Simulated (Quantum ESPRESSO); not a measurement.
# GdIn3: which magnetic order is lowest, part 2 of 3

Wanted: the moments of GdIn3 and the energy of each order that was tried.

Quantum ESPRESSO 7.5; PBE with U = 4.8 eV on Gd f (atomic projectors); plane waves with SSSP 1.3 efficiency PBE potentials, no spin-orbit coupling.

So far, absolute magnetization (μB): step 2 (run 1, typed as ferro +) 7.31.

### Step 3. Start 2: antiferro q=(1/2,1/2,1/2) +−

The cell is doubled to 8 atoms to hold this order. The wavevector q is in fractions of the reciprocal vectors of the crystal's primitive cell, as the cells of these inputs are built from it; moments change sign between cells as cos(2π q·R).

pw.in reads:

```
&CONTROL
  calculation = 'scf'
  prefix = 'pwscf'
  outdir = './tmp'
  pseudo_dir = './pseudo'
  disk_io = 'nowf'
/
&SYSTEM
  ibrav = 0
  celldm(1) = 8
  nat = 8
  ntyp = 3
  ecutwfc = 50
  ecutrho = 400
  nbnd = 71
  occupations = 'smearing'
  smearing = 'fd'
  degauss = 0.00734986
  nspin = 2
  starting_magnetization(1) = 0.3889
  starting_magnetization(2) = -0.3889
  starting_magnetization(3) = 0
/
&ELECTRONS
  conv_thr = 1.6d-08
  electron_maxstep = 150
  mixing_beta = 0.3
/
ATOMIC_SPECIES
Gd1   157.2500 Gd.paw.z_18.atompaw.wentzcovitch.v1.2.upf
Gd2   157.2500 Gd.paw.z_18.atompaw.wentzcovitch.v1.2.upf
In    114.8180 In.pbe-dn-rrkjus_psl.0.2.2.UPF
CELL_PARAMETERS alat
   2.1917706273118    0.0000000000000    0.0000000000000
   1.0958853136559    1.0958853136559    0.0000000000000
   1.0958853136559    0.0000000000000    1.0958853136559
ATOMIC_POSITIONS crystal
Gd1     0.0000000000    0.0000000000    0.0000000000
Gd2     0.5000000000    0.0000000000    0.0000000000
In      0.0000000000    0.0000000000    0.5000000000
In      0.5000000000    0.0000000000    0.5000000000
In      0.5000000000    0.5000000000    0.5000000000
In      0.0000000000    0.5000000000    0.5000000000
In      0.0000000000    0.5000000000    0.0000000000
In      0.5000000000    0.5000000000    0.0000000000
K_POINTS automatic
3 6 6 0 0 0
HUBBARD {atomic}
U Gd1-4f 4.8000
U Gd2-4f 4.8000
```

Run with:

```
$ OMP_NUM_THREADS=1 mpirun -n 4 pw.x -nk 4 -in pw.in > pw.out
```

The program printed:

```text
[banner, memory and clock lines left out]
Program PWSCF v.7.5 starts

     file Gd.paw.z_18.atompaw.wentzcovitch.v1.2.upf: wavefunction(s)  6S 0P 5D 0D 4F 0F renormalized
     file Gd.paw.z_18.atompaw.wentzcovitch.v1.2.upf: wavefunction(s)  6S 0P 5D 0D 4F 0F renormalized
     file In.pbe-dn-rrkjus_psl.0.2.2.UPF: wavefunction(s)  5S renormalized
     Message from routine setup:
     using ibrav=0 with symmetry is DISCOURAGED, use correct ibrav instead

     bravais-lattice index     =            0
     lattice parameter (alat)  =       8.0000  a.u.
     unit-cell volume          =    1347.7064 (a.u.)^3
     number of atoms/cell      =            8
     number of atomic types    =            3
     number of electrons       =       114.00
     number of Kohn-Sham states=           71
     kinetic-energy cutoff     =      50.0000  Ry
     charge density cutoff     =     400.0000  Ry
     scf convergence threshold =      1.6E-08
     mixing beta               =       0.3000
     number of iterations used =            8  plain     mixing
     Exchange-correlation= PBE
                           (   1   4   3   4   0   0   0)
     Hubbard projectors: atomic
     Hubbard parameters of DFT+U (Dudarev formulation) in eV:
     U(Gd1-4f) =  4.8000
     U(Gd2-4f) =  4.8000

     Internal variables: lda_plus_u =T, lda_plus_u_kind = 0

     Internal variables: orbital_resolved =F, hub_pot_fix =F, apply_U = F

     celldm(1)=   8.000000  celldm(2)=   0.000000  celldm(3)=   0.000000
     celldm(4)=   0.000000  celldm(5)=   0.000000  celldm(6)=   0.000000

     crystal axes: (cart. coord. in units of alat)
               a(1) = (   2.191771   0.000000   0.000000 )
               a(2) = (   1.095885   1.095885   0.000000 )
               a(3) = (   1.095885   0.000000   1.095885 )

     reciprocal axes: (cart. coord. in units 2 pi/alat)
               b(1) = (  0.456252 -0.456252 -0.456252 )
               b(2) = (  0.000000  0.912504  0.000000 )
               b(3) = (  0.000000  0.000000  0.912504 )

     PseudoPot. # 1 for Gd read from file:
     Gd.paw.z_18.atompaw.wentzcovitch.v1.2.upf
     Pseudo is Projector augmented-wave + core cor, Zval = 18.0

     PseudoPot. # 2 for Gd read from file:
     Gd.paw.z_18.atompaw.wentzcovitch.v1.2.upf
     Pseudo is Projector augmented-wave + core cor, Zval = 18.0

     PseudoPot. # 3 for In read from file:
     In.pbe-dn-rrkjus_psl.0.2.2.UPF
     Pseudo is Ultrasoft + core correction, Zval = 13.0

     atomic species   valence    mass     pseudopotential
     Gd1              18.00   157.25000     Gd( 1.00)
     Gd2              18.00   157.25000     Gd( 1.00)
     In               13.00   114.81800     In( 1.00)

     Starting magnetic structure
     atomic species   magnetization
     Gd1             0.389
     Gd2            -0.389
     In              0.000

     48 Sym. Ops., with inversion, found

   Cartesian axes

     site n.     atom                  positions (alat units)
         1        Gd1    tau(   1) = (   0.0000000   0.0000000   0.0000000  )
         2        Gd2    tau(   2) = (   1.0958853   0.0000000   0.0000000  )
         3        In     tau(   3) = (   0.5479427   0.0000000   0.5479427  )
         4        In     tau(   4) = (   1.6438280   0.0000000   0.5479427  )
         5        In     tau(   5) = (   2.1917706   0.5479427   0.5479427  )
         6        In     tau(   6) = (   1.0958853   0.5479427   0.5479427  )
         7        In     tau(   7) = (   0.5479427   0.5479427   0.0000000  )
         8        In     tau(   8) = (   1.6438280   0.5479427   0.0000000  )

     number of k points=    10  Fermi-Dirac smearing, width (Ry)=  0.0073
                       cart. coord. in units 2pi/alat
        k(    1) = (   0.0000000   0.0000000   0.0000000), wk =   0.0092593
        k(    2) = (   0.0000000   0.0000000   0.1520840), wk =   0.0555556
        k(    3) = (   0.0000000   0.0000000   0.3041681), wk =   0.0555556
        k(    4) = (   0.0000000   0.0000000  -0.4562521), wk =   0.0277778
        k(    5) = (   0.0000000   0.1520840   0.1520840), wk =   0.1111111
        [... 5 further k-points ...]

     Dense  grid:   182303 G-vectors     FFT dimensions: ( 120,  80,  80)

     Smooth grid:    64431 G-vectors     FFT dimensions: (  80,  60,  60)

     Generating pointlists ...
     new r_m :   0.3196 (alat units)  2.5572 (a.u.) for type    1
     new r_m :   0.3196 (alat units)  2.5572 (a.u.) for type    2
     new r_m :   0.3196 (alat units)  2.5572 (a.u.) for type    3

     Initial potential from superposition of free atoms

     starting charge     113.9674, renormalised to     114.0000

     STARTING HUBBARD OCCUPATIONS:

     =================== HUBBARD OCCUPATIONS ===================
     ------------------------ ATOM    1 ------------------------
     Tr[ns(  1)] (up, down, total) =   7.00000  0.00000  7.00000
     Atomic magnetic moment for atom   1 =   7.00000
     [... lines left out ...]
     ------------------------ ATOM    2 ------------------------
     Tr[ns(  2)] (up, down, total) =   0.00000  7.00000  7.00000
     Atomic magnetic moment for atom   2 =  -7.00000
     [... lines left out ...]
     Number of occupied Hubbard levels =   14.0000

     Atomic wfc used for Hubbard projectors are NOT orthogonalized

     Starting wfcs are  118 randomized atomic wfcs
     Checking if some PAW data can be deallocated...

     Self-consistent Calculation

     iteration #  1     ecut=    50.00 Ry     beta= 0.30
     Davidson diagonalization with overlap
     ethr =  1.00E-02,  avg # of iterations =  2.0

     =================== HUBBARD OCCUPATIONS ===================
     ------------------------ ATOM    1 ------------------------
     Tr[ns(  1)] (up, down, total) =   7.00957  0.06640  7.07597
     Atomic magnetic moment for atom   1 =   6.94317
     [... lines left out ...]
     ------------------------ ATOM    2 ------------------------
     Tr[ns(  2)] (up, down, total) =   0.04635  7.00925  7.05560
     Atomic magnetic moment for atom   2 =  -6.96290
     [... lines left out ...]
     Number of occupied Hubbard levels =   14.1316

     Threshold (ethr) on eigenvalues was too large:
     Diagonalizing with lowered threshold

     Davidson diagonalization with overlap
     ethr =  5.27E-04,  avg # of iterations =  4.2

     total energy              =   -2237.02392852 Ry
     estimated scf accuracy    <       0.61817010 Ry

     total magnetization       =    -0.01 Bohr mag/cell
     absolute magnetization    =    15.59 Bohr mag/cell

     iteration #  2     ecut=    50.00 Ry     beta= 0.30
     Davidson diagonalization with overlap
     ethr =  5.42E-04,  avg # of iterations =  2.1

     total energy              =   -2237.23481241 Ry
     estimated scf accuracy    <       0.26910609 Ry

     total magnetization       =    -0.01 Bohr mag/cell
     absolute magnetization    =    15.36 Bohr mag/cell

     [... further iterations left out ...]

     iteration # 12     ecut=    50.00 Ry     beta= 0.30
     Davidson diagonalization with overlap
     ethr =  4.04E-10,  avg # of iterations =  3.5

     total energy              =   -2237.29865252 Ry
     estimated scf accuracy    <       0.00000003 Ry

     total magnetization       =     0.00 Bohr mag/cell
     absolute magnetization    =    14.71 Bohr mag/cell

     iteration # 13     ecut=    50.00 Ry     beta= 0.30
     Davidson diagonalization with overlap
     ethr =  2.64E-11,  avg # of iterations =  6.5

     Magnetic moment per site  (integrated on atomic sphere of radius R)
     atom   1 (R=0.320)  charge= 16.0537  magn=  7.1534
     atom   2 (R=0.320)  charge= 16.0537  magn= -7.1534
     atom   3 (R=0.320)  charge= 11.8643  magn=  0.0000
     atom   4 (R=0.320)  charge= 11.8643  magn=  0.0000
     atom   5 (R=0.320)  charge= 11.8643  magn=  0.0000
     atom   6 (R=0.320)  charge= 11.8643  magn=  0.0000
     atom   7 (R=0.320)  charge= 11.8643  magn=  0.0000
     atom   8 (R=0.320)  charge= 11.8643  magn=  0.0000

     End of self-consistent calculation

     =================== HUBBARD OCCUPATIONS ===================
     ------------------------ ATOM    1 ------------------------
     Tr[ns(  1)] (up, down, total) =   7.01050  0.02337  7.03387
     Atomic magnetic moment for atom   1 =   6.98712
     [... lines left out ...]
     ------------------------ ATOM    2 ------------------------
     Tr[ns(  2)] (up, down, total) =   0.02337  7.01050  7.03387
     Atomic magnetic moment for atom   2 =  -6.98712
     [... lines left out ...]
     Number of occupied Hubbard levels =   14.0677

     [... lines left out ...]
     the Fermi energy is    12.2452 ev

!    total energy              =   -2237.29865255 Ry
     estimated scf accuracy    <       0.00000001 Ry
     smearing contrib. (-TS)   =      -0.00740479 Ry
     internal energy E=F+TS    =   -2237.29124776 Ry

     The total energy is F=E-TS. E is the sum of the following terms:
     one-electron contribution =    -427.27919802 Ry
     hartree contribution      =     313.65216895 Ry
     xc contribution           =    -333.34928487 Ry
     ewald contribution        =    -859.19831706 Ry
     Hubbard energy            =       0.00450766 Ry
     one-center paw contrib.   =    -931.12112443 Ry

     total magnetization       =    -0.00 Bohr mag/cell
     absolute magnetization    =    14.71 Bohr mag/cell

     convergence has been achieved in  13 iterations
```

The job ended after 3.3 min (4 MPI ranks of Intel Xeon Platinum 8375C at 2.90GHz (Ice Lake), shared host; peak memory 2.7 GiB; 13 min of CPU time).

Spin moment in the atom's sphere by atom:

```
atom  spin moment in the atom's sphere (μB)
 Gd1                                   7.15
 Gd2                                  -7.15
 In3                                   0.00
 In4                                   0.00
 In5                                   0.00
 In6                                   0.00
 In7                                   0.00
 In8                                   0.00
```

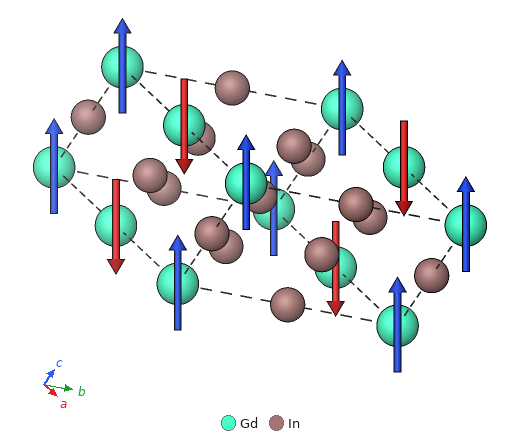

Spin moment in the atom's sphere as arrows, the longest 7.15 μB. Up and down stand for the sign. Arrows give size and sign along the axis of quantisation, drawn up and down the page. The two directions have two colours. Some periodic images of atoms are drawn too.

This step gave:

| Property | Result |
| --- | --- |
| smearing term TS | 0.1007 eV |
| magnetization | 0 μB |
| absolute magnetization | 14.71 μB |
| final state | antiferromagnetic |

### Step 4. Start 3: antiferro q=(0,0,1/2) +−

This order needs a doubled cell of 8 atoms.

pw.in reads:

```
&CONTROL
  calculation = 'scf'
  prefix = 'pwscf'
  outdir = './tmp'
  pseudo_dir = './pseudo'
  disk_io = 'nowf'
/
&SYSTEM
  ibrav = 0
  celldm(1) = 8
  nat = 8
  ntyp = 3
  ecutwfc = 50
  ecutrho = 400
  nbnd = 71
  occupations = 'smearing'
  smearing = 'fd'
  degauss = 0.00734986
  nspin = 2
  starting_magnetization(1) = 0.3889
  starting_magnetization(2) = -0.3889
  starting_magnetization(3) = 0
/
&ELECTRONS
  conv_thr = 1.6d-08
  electron_maxstep = 150
  mixing_beta = 0.3
/
ATOMIC_SPECIES
Gd1   157.2500 Gd.paw.z_18.atompaw.wentzcovitch.v1.2.upf
Gd2   157.2500 Gd.paw.z_18.atompaw.wentzcovitch.v1.2.upf
In    114.8180 In.pbe-dn-rrkjus_psl.0.2.2.UPF
CELL_PARAMETERS alat
   1.0958853136559    0.0000000000000    0.0000000000000
   0.0000000000000    1.0958853136559    0.0000000000000
   0.0000000000000    0.0000000000000    2.1917706273118
ATOMIC_POSITIONS crystal
Gd1     0.0000000000    0.0000000000    0.0000000000
Gd2     0.0000000000    0.0000000000    0.5000000000
In      0.5000000000    0.0000000000    0.2500000000
In      0.5000000000    0.0000000000    0.7500000000
In      0.0000000000    0.5000000000    0.2500000000
In      0.0000000000    0.5000000000    0.7500000000
In      0.5000000000    0.5000000000    0.0000000000
In      0.5000000000    0.5000000000    0.5000000000
K_POINTS automatic
6 6 3 0 0 0
HUBBARD {atomic}
U Gd1-4f 4.8000
U Gd2-4f 4.8000
```

The program printed:

```text
     [... lines left out ...]
Program PWSCF v.7.5 starts
     [... lines left out ...]
     number of atoms/cell      =            8
     [... lines left out ...]
     number of electrons       =       114.00
     number of Kohn-Sham states=           71
     kinetic-energy cutoff     =      50.0000  Ry
     charge density cutoff     =     400.0000  Ry
     scf convergence threshold =      1.6E-08
     [... lines left out ...]
     16 Sym. Ops., with inversion, found
     [... lines left out ...]
     number of k points=    20  Fermi-Dirac smearing, width (Ry)=  0.0073
     [... lines left out ...]
     iteration # 14     ecut=    50.00 Ry     beta= 0.30
     [... lines left out ...]
     Magnetic moment per site  (integrated on atomic sphere of radius R)
     atom   1 (R=0.320)  charge= 16.0558  magn=  7.1686
     atom   2 (R=0.320)  charge= 16.0557  magn= -7.1686
     atom   3 (R=0.320)  charge= 11.8640  magn=  0.0000
     atom   4 (R=0.320)  charge= 11.8640  magn=  0.0000
     atom   5 (R=0.320)  charge= 11.8640  magn=  0.0000
     atom   6 (R=0.320)  charge= 11.8640  magn=  0.0000
     atom   7 (R=0.320)  charge= 11.8635  magn= -0.0062
     atom   8 (R=0.320)  charge= 11.8635  magn=  0.0062
     [... lines left out ...]
     Tr[ns(  1)] (up, down, total) =   7.01047  0.02524  7.03572
     [... lines left out ...]
     Tr[ns(  2)] (up, down, total) =   0.02524  7.01047  7.03571
     [... lines left out ...]
     the Fermi energy is    12.2417 ev
!    total energy              =   -2237.29965594 Ry
     estimated scf accuracy    <          9.0E-09 Ry
     smearing contrib. (-TS)   =      -0.00754234 Ry
     [... lines left out ...]
     total magnetization       =    -0.00 Bohr mag/cell
     absolute magnetization    =    14.81 Bohr mag/cell
     convergence has been achieved in  14 iterations
```

It took 4.3 min on 4 MPI ranks; peak memory 2.8 GiB.

Spin moment in the atom's sphere by atom:

```
atom  spin moment in the atom's sphere (μB)
 Gd1                                   7.17
 Gd2                                  -7.17
 In3                                   0.00
 In4                                   0.00
 In5                                   0.00
 In6                                   0.00
 In7                                  -0.01
 In8                                   0.01
```

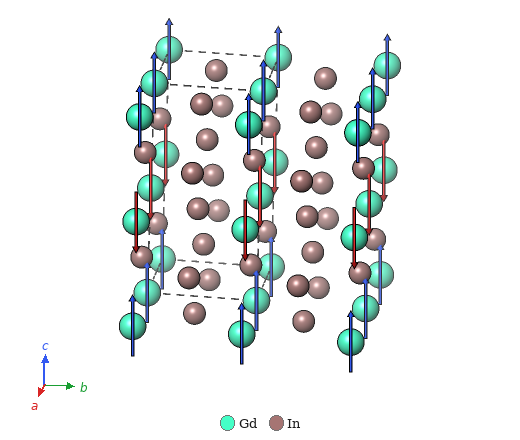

Spin moment in the atom's sphere as arrows, the longest 7.17 μB. Up and down stand for the sign. Arrows give size and sign along the axis of quantisation, drawn up and down the page. The two directions have two colours. 2×2×1 cells are drawn. Some periodic images of atoms are drawn too.

This step gave:

* smearing term TS: 0.1026 eV
* magnetization: 0 μB
* absolute magnetization: 14.81 μB
* final state: antiferromagnetic

### Step 5. Run 4, typed as antiferro q=(0,1/2,1/2) +−

This order needs a doubled cell of 8 atoms.

pw.in reads:

```
&CONTROL
  calculation = 'scf'
  prefix = 'pwscf'
  outdir = './tmp'
  pseudo_dir = './pseudo'
  disk_io = 'nowf'
/
&SYSTEM
  ibrav = 0
  celldm(1) = 8
  nat = 8
  ntyp = 3
  ecutwfc = 50
  ecutrho = 400
  nbnd = 71
  occupations = 'smearing'
  smearing = 'fd'
  degauss = 0.00734986
  nspin = 2
  starting_magnetization(1) = 0.3889
  starting_magnetization(2) = -0.3889
  starting_magnetization(3) = 0
/
&ELECTRONS
  conv_thr = 1.6d-08
  electron_maxstep = 150
  mixing_beta = 0.3
/
ATOMIC_SPECIES
Gd1   157.2500 Gd.paw.z_18.atompaw.wentzcovitch.v1.2.upf
Gd2   157.2500 Gd.paw.z_18.atompaw.wentzcovitch.v1.2.upf
In    114.8180 In.pbe-dn-rrkjus_psl.0.2.2.UPF
CELL_PARAMETERS alat
   1.0958853136559    0.0000000000000    0.0000000000000
   0.0000000000000    2.1917706273118    0.0000000000000
   0.0000000000000    1.0958853136559    1.0958853136559
ATOMIC_POSITIONS crystal
Gd1     0.0000000000    0.0000000000    0.0000000000
Gd2     0.0000000000    0.5000000000    0.0000000000
In      0.5000000000    0.7500000000    0.5000000000
In      0.5000000000    0.2500000000    0.5000000000
In      0.0000000000    0.0000000000    0.5000000000
In      0.0000000000    0.5000000000    0.5000000000
In      0.5000000000    0.2500000000    0.0000000000
In      0.5000000000    0.7500000000    0.0000000000
K_POINTS automatic
6 3 6 0 0 0
HUBBARD {atomic}
U Gd1-4f 4.8000
U Gd2-4f 4.8000
```

The program printed:

```text
     [... lines left out ...]
Program PWSCF v.7.5 starts
     [... lines left out ...]
     number of atoms/cell      =            8
     [... lines left out ...]
     number of electrons       =       114.00
     number of Kohn-Sham states=           71
     kinetic-energy cutoff     =      50.0000  Ry
     charge density cutoff     =     400.0000  Ry
     scf convergence threshold =      1.6E-08
     [... lines left out ...]
     16 Sym. Ops., with inversion, found
     [... lines left out ...]
     number of k points=    24  Fermi-Dirac smearing, width (Ry)=  0.0073
     [... lines left out ...]
     iteration # 13     ecut=    50.00 Ry     beta= 0.30
     [... lines left out ...]
     Magnetic moment per site  (integrated on atomic sphere of radius R)
     atom   1 (R=0.320)  charge= 16.0567  magn=  7.1869
     atom   2 (R=0.320)  charge= 16.0567  magn= -7.1869
     atom   3 (R=0.320)  charge= 11.8639  magn=  0.0000
     atom   4 (R=0.320)  charge= 11.8639  magn=  0.0000
     atom   5 (R=0.320)  charge= 11.8626  magn=  0.0000
     atom   6 (R=0.320)  charge= 11.8626  magn=  0.0000
     atom   7 (R=0.320)  charge= 11.8639  magn=  0.0000
     atom   8 (R=0.320)  charge= 11.8639  magn=  0.0000
     [... lines left out ...]
     Tr[ns(  1)] (up, down, total) =   7.01046  0.02459  7.03505
     [... lines left out ...]
     Tr[ns(  2)] (up, down, total) =   0.02459  7.01046  7.03505
     [... lines left out ...]
     the Fermi energy is    12.2384 ev
!    total energy              =   -2237.30023561 Ry
     estimated scf accuracy    <          2.7E-09 Ry
     smearing contrib. (-TS)   =      -0.00774179 Ry
     [... lines left out ...]
     total magnetization       =     0.00 Bohr mag/cell
     absolute magnetization    =    14.90 Bohr mag/cell
     convergence has been achieved in  13 iterations
```

Elapsed: 4.8 min, on 4 MPI ranks; peak memory 2.9 GiB.

This step gave:

```yaml
smearing_term_ts: 0.1053 eV
magnetization: 0 μB
absolute_magnetization: 14.90 μB
final_state: antiferromagnetic
largest_moment: 7.187 μB
```

(Part 2 of 3 ends here.)

[Logs and program files are shortened in this print: banners, set-up blocks, solver, clock and traceback lines can be left out without a mark of their own.]

[Logs are printed without paths, hosts, clocks, repeated set-up lines and the standing remarks that a program may print on its own settings, such as how far it seeks lower states.]

[Hosts, paths, dates, database ids (printed as entryN), source tags and the programs' standing remarks are cut or masked in the printed files.]

[Where a cell is said to come from a database of computed structures, the database is the Materials Project.]
